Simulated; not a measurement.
# CH5 (doublet): correlated methods under varied settings at distance C1–H5 along a hydrogen transfer = 1.289 Å

What do other methods and options give for CH5 (doublet) at this geometry, and how long do they take?

Method: the settings change from run to run; program: unnamed code, Gaussian basis.

7 further runs of the same task are left out: 7 that didn't finish.

## 1. The geometry

The geometry derives from fragments relaxed apart (PBE0/def2-TZVP) and kept rigid, so it is no stationary point. A hydrogen atom is moved between rigid fragments.

6 atoms, charge 0, spin multiplicity 2.

Atoms are counted from 1 here; the program's logs count them from 0.

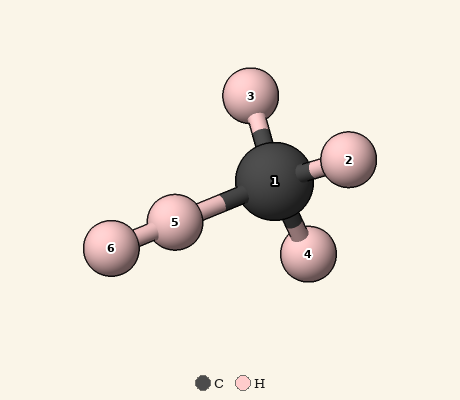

The structure; carbon dark grey, hydrogen pink; atoms are numbered from 1 in the order of the file.

Coordinates:

```tsv
atom	x (Å)	y (Å)	z (Å)
C1	-0.13676	0.00000	0.00000
H2	-0.49996	1.02730	0.00000
H3	-0.49996	-0.51365	0.88967
H4	-0.49996	-0.51365	-0.88967
H5	1.15224	0.00000	0.00000
H6	1.97724	0.00000	0.00000
```

## 2. CASSCF(5,5)/cc-pVDZ

File in.yaml:

```yaml
crystal:
  periodic: [false, false, false]
  atoms:
    - {symbol: C, position_ang: [-0.136756, 0.000000, 0.000000]}
    - {symbol: H, position_ang: [-0.499962, 1.027301, 0.000000]}
    - {symbol: H, position_ang: [-0.499962, -0.513650, 0.889668]}
    - {symbol: H, position_ang: [-0.499962, -0.513650, -0.889669]}
    - {symbol: H, position_ang: [1.152244, 0.000000, 0.000000]}
    - {symbol: H, position_ang: [1.977244, 0.000000, 0.000000]}
basis:
  gaussian: {orbitals: cc-pVDZ}
magnetization: {spin_polarized: false, initial_magnetization: 1}
correlation: {active_space: {window: {electrons: 5, orbitals: 5}}}
output: {forces: true}
```

Started as:

```sh
> dft run in.yaml --threads 1 --pin off --events-out ev --progress --plain --max-ram 2393MiB
```

The program printed:

```text
Functional definition: HF
  name "HF"
  cite "Fock, Z. Phys. 61, 126 (1930) doi:10.1007/BF01340294"
  parent pbe
  exchange = exact_x
  correlation = 0
346 factors; integrals over basis functions are off by at most 1.3e-3 eV
mean field evaluation 1: about -1105.0763 eV, gradient 1.6e1 eV
mean field evaluation 2: about -1105.0760 eV, gradient 1.6e1 eV
mean field evaluation 4: about -1105.9220 eV, gradient 1.9e0 eV
mean field evaluation 8: about -1105.9353 eV, gradient 1.3e-4 eV
mean field -1105.93533670 eV, -40.6423739939 hartree, gradient 7.4e-7 eV, S^2 0.750000; 0 other end points of the search recorded, 0 dependent functions left out
reference -1105.93533670 eV, -40.6423739939 hartree; 6, 5 occupied and 33, 34 virtual orbitals, 346 factors
state -1107.08612817 eV, -40.6846648003 hartree
the calculation of the forces begins
Total energy: -1107.08612817 eV, -40.6846648003 hartree
Atom 0 at    -0.136756     0.000000     0.000000 Å, force    -2.083661    -0.770193    -0.000000 eV/Å
Atom 1 at    -0.499962     1.027301     0.000000 Å, force     0.131420     0.858425     0.000000 eV/Å
Atom 2 at    -0.499962    -0.513650     0.889668 Å, force     0.361138    -0.057131     0.130188 eV/Å
Atom 3 at    -0.499962    -0.513650    -0.889669 Å, force     0.361138    -0.057131    -0.130188 eV/Å
Atom 4 at     1.152244     0.000000     0.000000 Å, force    -1.833190     0.025130    -0.000000 eV/Å
Atom 5 at     1.977244     0.000000     0.000000 Å, force     3.063155     0.000900     0.000000 eV/Å
Dipole moment:    -0.159575    -0.004075     0.000000 e Å
```

It took 0.48 s on 1 thread of Intel Xeon 6975P-C, shared host.

From the report: 100 determinants; active occupations 1.98, 1.98, 1.00, 0.02, 0.02.

## 3. NEVPT2(3,4)/cc-pVDZ

Edit in.yaml of step 2 so:

```diff
@@ -12,3 +12,2 @@
 magnetization: {spin_polarized: false, initial_magnetization: 1}
-correlation: {active_space: {window: {electrons: 5, orbitals: 5}}}
-output: {forces: true}
+correlation: {method: sc_nevpt2, electrons: outside_noble_gas, active_space: {window: {electrons: 3, orbitals: 4}}}
```

The command is unchanged.

The program printed, shortened:

```text
Functional definition: HF
  name "HF"
  cite "Fock, Z. Phys. 61, 126 (1930) doi:10.1007/BF01340294"
  parent pbe
[...]
346 factors; integrals over basis functions are off by at most 1.3e-3 eV
[...]
mean field -1105.93533670 eV, -40.6423739939 hartree, gradient 7.4e-7 eV, S^2 0.750000; 0 other end points of the search recorded, 0 dependent functions left out
reference -1105.93533670 eV, -40.6423739939 hartree; 6, 5 occupied and 33, 34 virtual orbitals, 346 factors
state -1106.77249684 eV, -40.6731390615 hartree
state -1106.77249684 eV, -40.6731390615 hartree; corrected -1110.90400546 eV, -40.8249692029 hartree
state -1106.44818130 eV, -40.6612206852 hartree
state -1106.44818130 eV, -40.6612206852 hartree; corrected -1110.78037623 eV, -40.8204259124 hartree
state -1106.77249684 eV, -40.6731390615 hartree; corrected -1110.90400546 eV, -40.8249692029 hartree
Total energy: -1110.90400546 eV, -40.8249692029 hartree
```

Run time: 0.61 s. Hardware: 1 thread of Intel Xeon 6975P-C, shared host.

From the report: 24 determinants; active occupations 1.97, 1.00, 0.02, 0.01.

## 4. CASSCF(7,6)/cc-pVDZ

Edit in.yaml of step 3 so:

```diff
@@ -12,2 +12,2 @@
 magnetization: {spin_polarized: false, initial_magnetization: 1}
-correlation: {method: sc_nevpt2, electrons: outside_noble_gas, active_space: {window: {electrons: 3, orbitals: 4}}}
+correlation: {active_space: {window: {electrons: 7, orbitals: 6}}}
```

The command is unchanged.

The program printed:

```text
Functional definition: HF
  name "HF"
  cite "Fock, Z. Phys. 61, 126 (1930) doi:10.1007/BF01340294"
  parent pbe
  exchange = exact_x
  correlation = 0
346 factors; integrals over basis functions are off by at most 1.3e-3 eV
mean field evaluation 1: about -1105.0763 eV, gradient 1.6e1 eV
mean field evaluation 2: about -1105.0760 eV, gradient 1.6e1 eV
mean field evaluation 4: about -1105.9220 eV, gradient 1.9e0 eV
mean field evaluation 8: about -1105.9353 eV, gradient 1.3e-4 eV
mean field -1105.93533670 eV, -40.6423739939 hartree, gradient 7.4e-7 eV, S^2 0.750000; 0 other end points of the search recorded, 0 dependent functions left out
reference -1105.93533670 eV, -40.6423739939 hartree; 6, 5 occupied and 33, 34 virtual orbitals, 346 factors
state -1107.11439647 eV, -40.6857036413 hartree
Total energy: -1107.11439647 eV, -40.6857036413 hartree
```

It took 0.69 s on 1 thread of Intel Xeon 6975P-C, shared host.

From the report: 300 determinants; active occupations 2.00, 1.98, 1.98, 1.00, 0.02, 0.02.

## 5. CCSDT/cc-pVDZ

Edit in.yaml of step 4 so:

```diff
@@ -11,3 +11,5 @@
   gaussian: {orbitals: cc-pVDZ}
-magnetization: {spin_polarized: false, initial_magnetization: 1}
-correlation: {active_space: {window: {electrons: 7, orbitals: 6}}}
+magnetization: {spin_polarized: true, initial_magnetization: 1}
+hamiltonian: {xc: {name: r2SCAN}, pseudopotentials: {relativity: scalar}}
+correlation: {method: ccsdt, electrons: outside_noble_gas}
+scf: {lower_state_search: light}
```

Launched as before.

The program printed, shortened:

```text
Functional definition: r2SCAN
  name "r2SCAN"
  cite "Furness, Kaplan, Ning, Perdew & Sun, J. Phys. Chem. Lett. 11, 8208 (2020) doi:10.1021/acs.jpclett.0c02405"
  cite "Furness, Kaplan, Ning, Perdew & Sun, J. Phys. Chem. Lett. 11, 9248 (2020) doi:10.1021/acs.jpclett.0c03077"
  parent r2scan
[...]
708 factors; integrals over basis functions are off by at most 1.7e-7 eV
[...]
mean field -1114.98063798 eV, -40.9747826848 hartree, gradient 2.1e-6 eV, S^2 0.757984; 0 other end points of the search recorded, 0 dependent functions left out
1 core orbitals not correlated: weight in the atoms' cores, before any rotation towards them, 1.000 or more for the frozen orbitals, at most 0.000 for the correlated occupied ones
reference -1106.38676299 eV, -40.6589636040 hartree; 5, 4 occupied and 33, 34 virtual orbitals, 708 factors
second order -4.75907091 eV of doubles, -0.12814262 eV of singles
cycle   1  -5.34886638 eV  change   -4.6e-1 eV  update   5.3e-2
[...]
cycle  12  -5.67399895 eV  change   -3.6e-7 eV  update   1.0e-6
Total energy: -1112.06076194 eV, -40.8674792194 hartree
Relativity: scalar
```

Wall time 5 s (1 thread of Intel Xeon 6975P-C, shared host).

From the report: ⟨S²⟩ of the determinant 0.758 (pure doublet: 0.75); correlation -5.6740 eV; T1 0.009; largest double amplitude 0.05. The orbitals are Kohn-Sham ones, so correlation energy and T1 don't compare with those on Hartree-Fock orbitals.

## 6. The runs in one table

Where basis and cores are those of an earlier UCCSDT(Q)/cc-pVDZ run (-1111.6959 eV), and the state is the same kind, the miss against it is given.

```tsv
level	correlated	functions	energy (eV)	from UCCSDT(Q) (meV)	time
CASSCF(5,5)/cc-pVDZ		39	-1107.0861	4609.8	0.48 s
NEVPT2(3,4)/cc-pVDZ	outside noble gas	39	-1110.9040	791.9	0.61 s
CASSCF(7,6)/cc-pVDZ		39	-1107.1144	4581.5	0.69 s
CCSDT/cc-pVDZ (on r2SCAN orbitals, relativity set)	outside noble gas	39	-1112.0608		5 s
```

## 7. Outcome

| quantity | value |
| --- | --- |
| runs | 4 |
| quickest | CASSCF(5,5)/cc-pVDZ, 0.48 s |
| slowest | CCSDT/cc-pVDZ (on r2SCAN orbitals, relativity set), 5 s |

In words: Total energies in different bases, with other cores or another treatment of relativity can't be set against each other. CCSDT/cc-pVDZ (on r2SCAN orbitals, relativity set) took 10 times as long as CASSCF(5,5)/cc-pVDZ; the jobs differ in more than the method. Hartree-Fock, CASSCF and CASCI lack dynamic correlation by design.
